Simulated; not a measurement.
# GeS: projected density of states

GeS (space group Pnma, No. 62), with a = 10.481 Å, b = 3.646 Å and c = 4.299 Å. Computed with r²SCAN (a plane-wave cutoff of 500 eV and 4 × 6 × 6 k-points); the density of states was taken on 4 × 12 × 10 k-points. The curves are smoothed (Gaussian, σ = 0.1 eV). Zero is the top of the valence band.

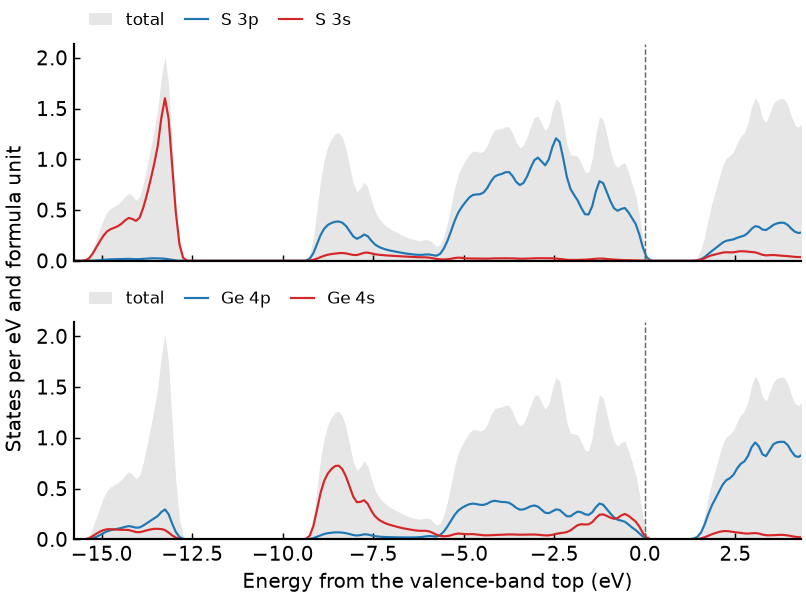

At the top of the valence band, within 1 eV of its edge, the states are a mix of S 3p (55 %), Ge 4s (24 %) and Ge 4p (18 %). Above the gap of 1.3 eV, the first 1.5 eV of empty states are a mix of Ge 4p (59 %) and S 3p (19 %). The highest peak of filled states in the plot, at about −13.3 eV, is mostly S 3s (79 %) with Ge 4p (15 %). The filled states in the plot form two groups, 3.9 eV from each other: 8 electrons per formula unit between −9.1 and 0.0 eV (S 3p leads) and 2 electrons per formula unit between −15.2 and −13.0 eV (S 3s leads).

r²SCAN as a rule gives too small a gap.

Cost of the run (SCF, bands and DOS, r2SCAN, GeS, 8 atoms, k-mesh 4×6×6, cutoff 500 eV, dense mesh 4×12×10): 1.7 min of wall time on 2 threads of Arm Neoverse V2, shared host.
